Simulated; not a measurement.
# Co: phonon dispersion

Cobalt (Co, space group P6₃/mmc, No. 194), with a = 2.495 Å and c = 4.035 Å. The phonons were computed with PBE from force constants that density-functional perturbation theory gave on 6 × 6 × 3 wavevectors, at the computed lattice constants. The density of states is smoothed a little.

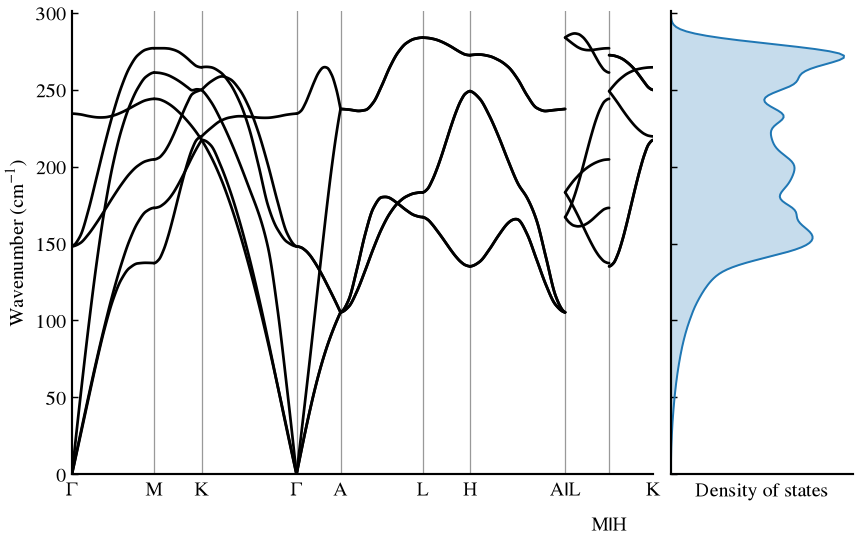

The primitive cell holds two atoms, which makes six branches: three acoustic ones and three optical ones. The top of the dispersion is 287 cm⁻¹, reached between L and M, about 20 % of the way from L. Half of the modes lie below 202 cm⁻¹, and the density of states is highest near 272 cm⁻¹. Next to Γ, towards M, the slopes of the three acoustic branches are 3.1, 3.3 and 6.3 km/s; these are the speeds of sound in that direction. The zero-point energy comes to 37.5 meV per atom.

| point | frequencies (cm⁻¹) |
| --- | --- |
| Γ | 0.0 (3×), 148 (2×), 234 |
| M | 137, 173, 205, 244, 261, 277 |
| K | 217 (2×), 220, 250 (2×), 265 |
| A | 105 (4×), 238 (2×) |
| L | 167 (2×), 183 (2×), 284 (2×) |
| H | 135 (2×), 249 (2×), 272 (2×) |

The run is spin-polarised and ferromagnetic; other magnetic orders weren't compared here.

The run (DFPT phonons and electron-phonon coupling, PBE, spin-polarised, Co, 2 atoms, k-mesh 18×18×9, cutoff 420 eV, q-mesh 6×6×3, dense mesh 24×24×12) took 37 min on 4 threads of Arm Neoverse V2, shared host.
